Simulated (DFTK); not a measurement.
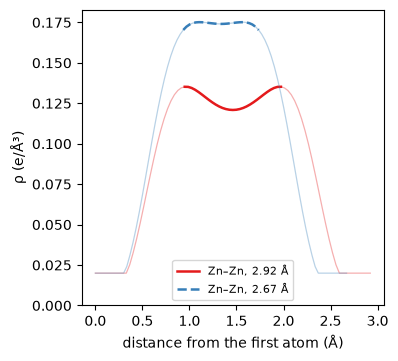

Figure 1: Zn. Valence charge density (pseudo) along straight lines between neighbouring atoms. Thin, pale parts lie inside the atomic spheres.

Space group P6₃/mmc; computed pressure about −22 GPa in this cell.

The calculation used Kohn-Sham DFT of a periodic cell, LDA, cp2k.nc.sr.LDA.v0_1.largecore.gth in DFTK.

Core electrons are replaced by pseudopotentials, and the valence fields are smoothed inside the atomic spheres.

> What can be read from the curves?

Zn–Zn (2.92 Å): ρ is about 0.12 e/Å³ halfway.
Zn–Zn (2.67 Å): the density is about 0.17 e/Å³ at the midpoint.

The LDA band structure behind this (2 atoms in its input) needed 2.2 min (wall time) on one thread of Intel Xeon at 2.5 GHz (Skylake/Cascade Lake). The command was `julia --threads=1 run.jl`. The host was shared, so the time is rough.
